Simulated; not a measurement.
# Geometry relaxation, with input and output: Ag12SiH (part 1 of 3)

System: Ag12SiH (slab, 14 atoms in the cell).
Method: DFT PBE+D3(BJ), scalar-relativistic, plane waves, PAW, no spin polarisation.

The structure derives from an entry of the Crystallography Open Database. The input holds or restrains some coordinates. Forces given for the steps count only the free coordinates. It belongs to a series of runs on one base structure; here: SiH put at a hollow Ag-Ag-Ag site.

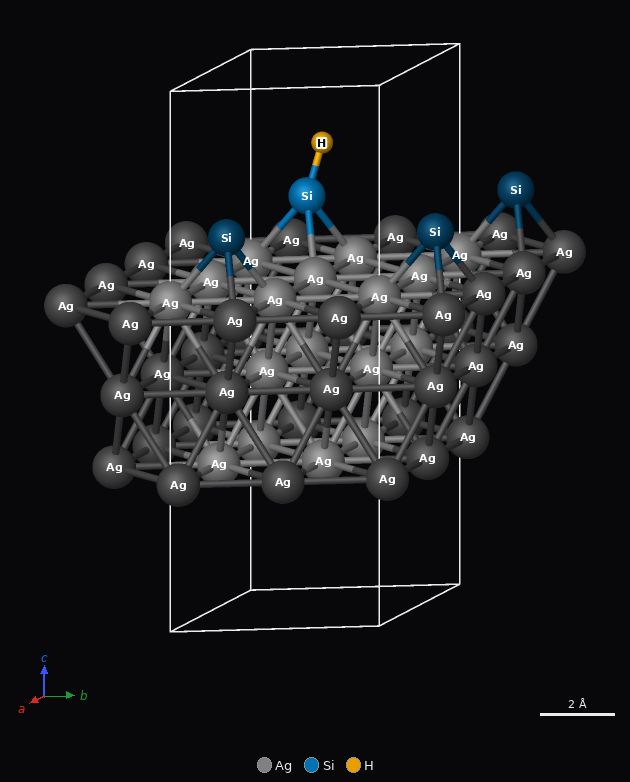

**Figure 1.** The input geometry (ball-and-stick view of the cell of the calculation, with the vacuum cut short, seen slightly off an axis; neighbours outside the cell are drawn fainter). An atom can appear more than once, as a periodic image. Near neighbours in the periodic cell (some may lie outside the picture): Ag has 9 Ag at 2.88 to 2.90 Å; Ag has 12 Ag at 2.88 to 2.90 Å; Ag has 9 Ag at 2.88 to 2.90 Å and 1 Si at 2.57 Å; Si has 3 Ag at 2.57 Å and 1 H at 1.51 Å; H has 1 Si at 1.51 Å.

**Input**
```yaml
crystal:
  lattice:
    - [5.7606628207, 0.0, 0.0]
    - [-2.8803314104, 4.9888803454, 0.0]
    - [0.0, 0.0, 25.133561497]
  atoms:
    - { symbol: Ag, position: [0.3333333333, 0.1666666667, 0.3381932163] }
    - { symbol: Ag, position: [0.3333333333, 0.6666666667, 0.3381932163] }
    - { symbol: Ag, position: [0.8333333333, 0.1666666667, 0.3381932163] }
    - { symbol: Ag, position: [0.8333333333, 0.6666666667, 0.3381932163] }
    - { symbol: Ag, position: [0.6666666667, 0.3333333333, 0.4325508176] }
    - { symbol: Ag, position: [0.6666666667, 0.8333333333, 0.4325508176] }
    - { symbol: Ag, position: [0.1666666667, 0.3333333333, 0.4325508176] }
    - { symbol: Ag, position: [0.1666666667, 0.8333333333, 0.4325508176] }
    - { symbol: Ag, position: [0.0, 0.5, 0.5269539301] }
    - { symbol: Ag, position: [0.0, 0.0, 0.5269539301] }
    - { symbol: Ag, position: [0.5, 0.5, 0.5269539301] }
    - { symbol: Ag, position: [0.5, 0.0, 0.5269539301] }
    - { symbol: Si, position: [0.1666666667, 0.3333333333, 0.6049373071] }
    - { symbol: H, position: [0.1222249034, 0.3889081318, 0.6618333423] }
basis:
  ecutwfc: 420
kpoints:
  mp_grid: { grid: [6, 6, 1] }
hamiltonian:
  xc: pbe
  dispersion: d3bj
scf:
  occupations: { method: gaussian, width: 0.1 }
output:
  forces: true
  eigenvalues: true
  write_density: true
  write_potential: true
  elf: true
  volumetric_format: npy
relax:
  adjacent_minimum: "off"
  f_tol: 0.03
  max_steps: 70
  constraints: [{ sites: [0, 1, 2, 3] }]
efield:
  axis: 3
  dipole_correction: true
  ramp_width: 0.04
```

Run as:
```bash
dft run input.yaml --threads 4 --pin off --max-ram 10240MiB --backend cpu --events-out ev --progress --plain --runs-dir out
```

**The program's output**
```
Engine: dft, x86_64-unknown-linux-gnu
Pseudopotentials: kind: paw
Pseudopotential: Ag, paw, valence charge 19, recommended cutoff 420 eV (normal), Ag.paw
Pseudopotential: Si, paw, valence charge 4, recommended cutoff 420 eV (normal), Si.paw
Pseudopotential: H, paw, valence charge 1, recommended cutoff 420 eV (normal), H.paw
Functional definition: PBE
  parameter kappa = 0.804
  parameter beta = 0.06672455060314922
  exchange = pbe_x(kappa = kappa, mu = beta*pi^2/3)
  correlation = pbe_c(beta = beta)
Crystal: 14 atoms, lattice volume = 722.320 Å³
Basis set: ecut = 420 eV, 14123 PW (Γ), exchange–correlation on 80×80×360 points (8 copies of the dense FFT grid, shifted against one another)
Bands: 140, of which v1, the nominal top of the filled ones, is band 117 counted from 1 (116 counted from 0)
Symmetry: 1 space group operations
Space group: P1 (ITA 1), of the structure as read, at distance tolerance 9.0e-5 Å
k-points: 20 of 36 (time reversal used)
Non-local potential: Ag, projectors of the file, l = 0: 3, l = 1: 2, l = 2: 2, l = 3: 1
Non-local potential: Si, projectors of the file, l = 0: 2, l = 1: 2, l = 2: 2
Non-local potential: H, projectors of the file, l = 0: 2, l = 1: 1
PAW form: soft (Blöchl's): semilocal exchange-correlation on the pseudo side does not see the compensation charge
PAW one-centre angular grid: Ag, 590 points (default); XC on 64 Gauss nodes
PAW one-centre angular grid: Si, 110 points (default); XC on 64 Gauss nodes
PAW one-centre angular grid: H, 110 points (default); XC on 64 Gauss nodes
Initial density: superposition of atomic densities (neutral atoms: chi_scale 0, normalization atom), corrected by the library's trained network
Initial wavefunctions: pseudopotential atomic-orbital guess
Functional: x = pbe(κ = 0.804, μ = 0.2195149727645171), c = pbe(β = 0.06672455060314922)
SCF iter   1: F=—  HF=-91739.648618 eV  |F-HF|=—  |Δ(HF+E_count)|=         —  Δρ=2.22e-3  dr2=1.03e0  ethr=1.77e-3  p=0.023 e·Å  D=5.75e-3 V/Å  ΔV_dip=-0.14 eV  dr2_dipole=3.94e-1  V_vac-E_F(+/−)=4.39/4.54 eV  ⟨swp⟩=7.0  Hψ=11414  notcnv=0  defer=189
efield: sawtooth ramp at fractional position 0.9800 (placed from the atoms, in the widest stretch of the axis that holds none; the zero of the levels goes with the place), width 0.0400; the density the first Hamiltonian is built on has a dipole p = 0.023 e·Å; the dipole correction subtracts the counter field D = 5.75e-3 V/Å, which shifts the + side's vacuum level by -0.14 eV against the − side's; the planar-averaged density in the ramp window peaks in size at 3.5e-6 e/Å³
preconditioner: auto → LDOS  [insulator: Δε(μ)=0.113 eV  Ē_g=8.616 eV  σ=0.100 eV  W_gap=0.57  n_scr=138 (ndim 8)  ℏωp=16.2 eV  f_vac=0.632  D(μ)=2.61/eV (n_scr^D=6)  ε∞_Penn≈4.5  β→1.0]
SCF iter   2: F=—  HF=-91739.703014 eV  |F-HF|=—  |Δ(HF+E_count)|=   5.44e-2  Δρ=3.05e-3  dr2=1.94e0  ethr=4.43e-4  p=-0.055 e·Å  D=-1.38e-2 V/Å  ΔV_dip=0.35 eV  dr2_dipole=7.87e-1  V_vac-E_F(+/−)=4.65/4.30 eV  ⟨swp⟩=1.6  Hψ=3262  notcnv=0  defer=330
SCF iter   3: F=—  HF=-91739.630985 eV  |F-HF|=—  |Δ(HF+E_count)|=   7.20e-2  Δρ=9.23e-4  dr2=8.67e-2  ethr=4.43e-4  p=-0.012 e·Å  D=-2.97e-3 V/Å  ΔV_dip=0.07 eV  dr2_dipole=3.41e-2  V_vac-E_F(+/−)=4.52/4.44 eV  ⟨swp⟩=2.0  Hψ=2545  notcnv=0  defer=330
SCF iter   4: F=—  HF=-91739.633462 eV  |F-HF|=—  |Δ(HF+E_count)|=   2.48e-3  Δρ=1.26e-3  dr2=1.55e-2  ethr=3.72e-5  p=0.003 e·Å  D=8.57e-4 V/Å  ΔV_dip=-0.02 eV  dr2_dipole=1.18e-4  V_vac-E_F(+/−)=4.46/4.48 eV  ⟨swp⟩=2.5  Hψ=4363  notcnv=0  defer=314
SCF iter   5: F=—  HF=-91739.629343 eV  |F-HF|=—  |Δ(HF+E_count)|=   4.12e-3  Δρ=2.34e-4  dr2=5.59e-4  ethr=6.65e-6  p=0.005 e·Å  D=1.21e-3 V/Å  ΔV_dip=-0.03 eV  dr2_dipole=1.44e-6  V_vac-E_F(+/−)=4.47/4.50 eV  ⟨swp⟩=2.0  Hψ=4074  notcnv=0  defer=303
SCF iter   6: F=—  HF=-91739.629249 eV  |F-HF|=—  |Δ(HF+E_count)|=   9.40e-5  Δρ=1.63e-4  dr2=3.67e-4  ethr=2.40e-7  p=0.006 e·Å  D=1.53e-3 V/Å  ΔV_dip=-0.04 eV  dr2_dipole=4.28e-5  V_vac-E_F(+/−)=4.46/4.50 eV  ⟨swp⟩=3.0  Hψ=5247  notcnv=0  defer=303
SCF iter   7: F=—  HF=-91739.629182 eV  |F-HF|=—  |Δ(HF+E_count)|=   6.74e-5  Δρ=4.17e-5  dr2=3.47e-5  ethr=1.57e-7  p=0.007 e·Å  D=1.69e-3 V/Å  ΔV_dip=-0.04 eV  dr2_dipole=6.65e-6  V_vac-E_F(+/−)=4.46/4.50 eV  ⟨swp⟩=2.1  Hψ=3822  notcnv=0  defer=303
SCF iter   8: F=-91739.629176 eV  HF=-91739.629178 eV  |F-HF|=1.77e-6  |Δ(HF+E_count)|=   4.04e-6  Δρ=1.39e-5  dr2=2.53e-6  ethr=9.66e-9  p=0.007 e·Å  D=1.71e-3 V/Å  ΔV_dip=-0.04 eV  dr2_dipole=1.74e-7  V_vac-E_F(+/−)=4.46/4.51 eV  ⟨swp⟩=24.6  Hψ=27711  notcnv=0
SCF 1 converged in 8 iterations: F = -91739.629176 eV  dr2 = 2.53e-6
  greatest PAW one-centre occupation: 1.000 electrons in one spin orbital (limit 2), on the Ag atom at site 8 (counted from 0), in its partial waves of l = 0
relax step   1: F+E_penalty+E_count = -91739.62917589 eV  Δ(F+E_penalty+E_count) = +0.000e0 eV  max|allowed force component| = 1.447e0 eV/Å  Δτ_max = 0.0000 Å  (8 SCF iters, dr2 threshold 2.25e-5 eV, accepted)
Initial density: handed on by an earlier stage of this run
Initial wavefunctions: those handed on with the density
iter 1 solved again at ethr=9.03e-5 eV; its pass at ethr=3.10e-3 eV (dr2=2.10e-1 eV) is discarded
SCF iter   1: F=—  HF=-91739.916473 eV  |F-HF|=—  |Δ(HF+E_count)|=         —  Δρ=5.36e-3  dr2=2.17e-1  ethr=9.03e-5  p=0.007 e·Å  D=1.71e-3 V/Å  ΔV_dip=-0.04 eV  dr2_dipole=1.18e-2  V_vac-E_F(+/−)=4.45/4.49 eV  ⟨swp⟩=2.0  Hψ=10296  notcnv=0  defer=317
efield: sawtooth ramp at fractional position 0.9800 (handed on by an earlier solve), width 0.0400; the density the first Hamiltonian is built on has a dipole p = 0.007 e·Å; the dipole correction subtracts the counter field D = 1.71e-3 V/Å, which shifts the + side's vacuum level by -0.04 eV against the − side's; the planar-averaged density in the ramp window peaks in size at 8.1e-7 e/Å³
preconditioner: auto → LDOS  [insulator: Δε(μ)=0.130 eV  Ē_g=8.688 eV  σ=0.100 eV  W_gap=0.63  n_scr=138 (ndim 8)  ℏωp=16.2 eV  f_vac=0.635  D(μ)=1.77/eV (n_scr^D=4)  ε∞_Penn≈4.5  β→1.0]
SCF iter   2: F=—  HF=-91739.923171 eV  |F-HF|=—  |Δ(HF+E_count)|=   6.70e-3  Δρ=3.31e-3  dr2=3.36e-1  ethr=9.03e-5  p=-0.006 e·Å  D=-1.46e-3 V/Å  ΔV_dip=0.04 eV  dr2_dipole=5.00e-2  V_vac-E_F(+/−)=4.49/4.45 eV  ⟨swp⟩=2.1  Hψ=4704  notcnv=0  defer=317
SCF iter   3: F=—  HF=-91739.879579 eV  |F-HF|=—  |Δ(HF+E_count)|=   4.36e-2  Δρ=8.89e-4  dr2=1.24e-2  ethr=9.03e-5  p=-0.002 e·Å  D=-4.42e-4 V/Å  ΔV_dip=0.01 eV  dr2_dipole=3.75e-4  V_vac-E_F(+/−)=4.48/4.47 eV  ⟨swp⟩=2.2  Hψ=4243  notcnv=0  defer=319
SCF iter   4: F=—  HF=-91739.877528 eV  |F-HF|=—  |Δ(HF+E_count)|=   2.05e-3  Δρ=3.40e-4  dr2=1.71e-3  ethr=5.30e-6  p=-0.004 e·Å  D=-9.28e-4 V/Å  ΔV_dip=0.02 eV  dr2_dipole=3.92e-5  V_vac-E_F(+/−)=4.50/4.47 eV  ⟨swp⟩=2.2  Hψ=4972  notcnv=0  defer=327
SCF iter   5: F=—  HF=-91739.877143 eV  |F-HF|=—  |Δ(HF+E_count)|=   3.85e-4  Δρ=7.26e-5  dr2=7.31e-5  ethr=7.33e-7  p=-0.006 e·Å  D=-1.60e-3 V/Å  ΔV_dip=0.04 eV  dr2_dipole=1.07e-5  V_vac-E_F(+/−)=4.51/4.47 eV  ⟨swp⟩=2.3  Hψ=3971  notcnv=0  defer=327
SCF iter   6: F=-91739.877146 eV  HF=-91739.877144 eV  |F-HF|=1.80e-6  |Δ(HF+E_count)|=   9.60e-7  Δρ=2.64e-5  dr2=5.35e-6  ethr=3.14e-8  p=-0.007 e·Å  D=-1.67e-3 V/Å  ΔV_dip=0.04 eV  dr2_dipole=5.39e-9  V_vac-E_F(+/−)=4.51/4.47 eV  ⟨swp⟩=23.7  Hψ=30808  notcnv=0
SCF 2 converged in 6 iterations: F = -91739.877146 eV  dr2 = 5.35e-6
[... from here on the iterations of each SCF are left out, up to the last one ...]
relax step   2: F+E_penalty+E_count = -91739.87714584 eV  Δ(F+E_penalty+E_count) = -2.480e-1 eV  max|allowed force component| = 5.057e-1 eV/Å  Δτ_max = 0.1932 Å  (6 SCF iters, dr2 threshold 1.00e-4 eV, accepted)
efield: sawtooth ramp at fractional position 0.9800 (handed on by an earlier solve), width 0.0400; the density the first Hamiltonian is built on has a dipole p = -0.007 e·Å; the dipole correction subtracts the counter field D = -1.67e-3 V/Å, which shifts the + side's vacuum level by +0.04 eV against the − side's; the planar-averaged density in the ramp window peaks in size at 5.6e-7 e/Å³
preconditioner: auto → LDOS  [insulator: Δε(μ)=0.160 eV  Ē_g=8.747 eV  σ=0.100 eV  W_gap=0.72  n_scr=138 (ndim 8)  ℏωp=16.2 eV  f_vac=0.637  D(μ)=1.32/eV (n_scr^D=4)  ε∞_Penn≈4.4  β→1.0]
SCF 3 converged in 6 iterations: F = -91739.931042 eV  dr2 = 4.42e-6
relax step   3: F+E_penalty+E_count = -91739.93104234 eV  Δ(F+E_penalty+E_count) = -5.390e-2 eV  max|allowed force component| = 6.290e-1 eV/Å  Δτ_max = 0.1710 Å  (6 SCF iters, dr2 threshold 1.60e-5 eV, accepted)
efield: sawtooth ramp at fractional position 0.9800 (handed on by an earlier solve), width 0.0400; the density the first Hamiltonian is built on has a dipole p = -0.012 e·Å; the dipole correction subtracts the counter field D = -3.02e-3 V/Å, which shifts the + side's vacuum level by +0.08 eV against the − side's; the planar-averaged density in the ramp window peaks in size at 6.8e-7 e/Å³
preconditioner: auto → LDOS  [insulator: Δε(μ)=0.166 eV  Ē_g=8.755 eV  σ=0.100 eV  W_gap=0.74  n_scr=138 (ndim 8)  ℏωp=16.2 eV  f_vac=0.637  D(μ)=1.29/eV (n_scr^D=4)  ε∞_Penn≈4.4  β→1.0]
SCF 4 converged in 5 iterations: F = -91739.941879 eV  dr2 = 8.93e-6
relax step   4: F+E_penalty+E_count = -91739.94187887 eV  Δ(F+E_penalty+E_count) = -1.084e-2 eV  max|allowed force component| = 2.063e-1 eV/Å  Δτ_max = 0.0561 Å  (5 SCF iters, dr2 threshold 4.83e-5 eV, accepted)
efield: sawtooth ramp at fractional position 0.9800 (handed on by an earlier solve), width 0.0400; the density the first Hamiltonian is built on has a dipole p = -0.007 e·Å; the dipole correction subtracts the counter field D = -1.63e-3 V/Å, which shifts the + side's vacuum level by +0.04 eV against the − side's; the planar-averaged density in the ramp window peaks in size at 5.4e-7 e/Å³
preconditioner: auto → LDOS  [insulator: Δε(μ)=0.173 eV  Ē_g=8.733 eV  σ=0.100 eV  W_gap=0.76  n_scr=138 (ndim 8)  ℏωp=16.2 eV  f_vac=0.636  D(μ)=1.31/eV (n_scr^D=4)  ε∞_Penn≈4.4  β→1.0]
SCF 5 converged in 7 iterations: F = -91739.954763 eV  dr2 = 2.90e-7
relax step   5: F+E_penalty+E_count = -91739.95476256 eV  Δ(F+E_penalty+E_count) = -1.288e-2 eV  max|allowed force component| = 1.282e-2 eV/Å  Δτ_max = 0.1636 Å  (7 SCF iters, dr2 threshold 4.58e-6 eV, accepted)
efield: sawtooth ramp at fractional position 0.9800 (handed on by an earlier solve), width 0.0400; the density the first Hamiltonian is built on has a dipole p = -0.007 e·Å; the dipole correction subtracts the counter field D = -1.74e-3 V/Å, which shifts the + side's vacuum level by +0.04 eV against the − side's; the planar-averaged density in the ramp window peaks in size at 5.3e-7 e/Å³
preconditioner: auto → LDOS  [insulator: Δε(μ)=0.175 eV  Ē_g=8.739 eV  σ=0.100 eV  W_gap=0.77  n_scr=138 (ndim 8)  ℏωp=16.2 eV  f_vac=0.636  D(μ)=1.28/eV (n_scr^D=4)  ε∞_Penn≈4.4  β→1.0]
SCF 6 converged in 3 iterations: F = -91739.954763 eV  dr2 = 7.44e-8
relax step   6: F+E_penalty+E_count = -91739.95476266 eV  Δ(F+E_penalty+E_count) = -1.014e-7 eV  max|allowed force component| = 1.293e-2 eV/Å  Δτ_max = 0.0000 Å  (3 SCF iters, accepted)
SCF iter   1: F=—  HF=-91739.956642 eV  |F-HF|=—  |Δ(HF+E_count)|=         —  Δρ=1.21e-3  dr2=7.04e-3  ethr=3.20e-5  p=-0.007 e·Å  D=-1.75e-3 V/Å  ΔV_dip=0.04 eV  dr2_dipole=5.82e-6  V_vac-E_F(+/−)=4.50/4.46 eV  ⟨swp⟩=3.0  Hψ=5210  notcnv=0  defer=335
efield: sawtooth ramp at fractional position 0.9800 (handed on by an earlier solve), width 0.0400; the density the first Hamiltonian is built on has a dipole p = -0.007 e·Å; the dipole correction subtracts the counter field D = -1.75e-3 V/Å, which shifts the + side's vacuum level by +0.04 eV against the − side's; the planar-averaged density in the ramp window peaks in size at 5.5e-7 e/Å³
preconditioner: auto → LDOS  [insulator: Δε(μ)=0.175 eV  Ē_g=8.731 eV  σ=0.100 eV  W_gap=0.77  n_scr=138 (ndim 8)  ℏωp=16.2 eV  f_vac=0.636  D(μ)=1.28/eV (n_scr^D=4)  ε∞_Penn≈4.4  β→1.0]
SCF iter   2: F=—  HF=-91739.955409 eV  |F-HF|=—  |Δ(HF+E_count)|=   1.23e-3  Δρ=3.18e-4  dr2=1.49e-3  ethr=3.02e-6  p=-0.007 e·Å  D=-1.72e-3 V/Å  ΔV_dip=0.04 eV  dr2_dipole=1.11e-4  V_vac-E_F(+/−)=4.50/4.46 eV  ⟨swp⟩=2.6  Hψ=4603  notcnv=0  defer=335
SCF iter   3: F=—  HF=-91739.955106 eV  |F-HF|=—  |Δ(HF+E_count)|=   3.02e-4  Δρ=1.46e-4  dr2=9.04e-4  ethr=6.40e-7  p=-0.008 e·Å  D=-2.08e-3 V/Å  ΔV_dip=0.05 eV  dr2_dipole=2.70e-4  V_vac-E_F(+/−)=4.50/4.45 eV  ⟨swp⟩=2.5  Hψ=3857  notcnv=0  defer=335
SCF iter   4: F=—  HF=-91739.955031 eV  |F-HF|=—  |Δ(HF+E_count)|=   7.58e-5  Δρ=4.79e-5  dr2=3.95e-5  ethr=3.88e-7  p=-0.007 e·Å  D=-1.66e-3 V/Å  ΔV_dip=0.04 eV  dr2_dipole=5.79e-6  V_vac-E_F(+/−)=4.50/4.46 eV  ⟨swp⟩=2.0  Hψ=3795  notcnv=0  defer=335
SCF iter   5: F=—  HF=-91739.955222 eV  |F-HF|=—  |Δ(HF+E_count)|=   1.92e-4  Δρ=1.25e-5  dr2=1.18e-6  ethr=1.69e-8  p=-0.007 e·Å  D=-1.72e-3 V/Å  ΔV_dip=0.04 eV  dr2_dipole=2.52e-10  V_vac-E_F(+/−)=4.50/4.46 eV  ⟨swp⟩=2.1  Hψ=3841  notcnv=0  defer=335
SCF iter   6: F=—  HF=-91739.955223 eV  |F-HF|=—  |Δ(HF+E_count)|=   4.59e-7  Δρ=6.21e-6  dr2=6.70e-7  ethr=5.07e-10  p=-0.007 e·Å  D=-1.73e-3 V/Å  ΔV_dip=0.04 eV  dr2_dipole=5.42e-8  V_vac-E_F(+/−)=4.50/4.46 eV  ⟨swp⟩=3.0  Hψ=5256  notcnv=0  defer=335
SCF iter   7: F=-91739.955223 eV  HF=-91739.955223 eV  |F-HF|=4.56e-8  |Δ(HF+E_count)|=   5.02e-8  Δρ=1.58e-6  dr2=2.07e-8  ethr=4.29e-11  p=-0.007 e·Å  D=-1.73e-3 V/Å  ΔV_dip=0.04 eV  dr2_dipole=5.00e-10  V_vac-E_F(+/−)=4.50/4.46 eV  ⟨swp⟩=17.4  Hψ=23015  notcnv=0
SCF 7 converged in 7 iterations: F = -91739.955223 eV  dr2 = 2.07e-8
relax step   7: F+E_penalty+E_count = -91739.95522280 eV  Δ(F+E_penalty+E_count) = -4.601e-4 eV  max|allowed force component| = 1.634e-2 eV/Å  Δτ_max = 0.0611 Å  (7 SCF iters, accepted)
```

The PBE+D3(BJ) relaxation behind this (14 atoms in its input) needed 4 min (wall time) on 4 threads of Intel Xeon 6975P-C (Granite Rapids), with a peak memory of 2.9 GiB. The host was shared, so the time is rough. The program was a development build.
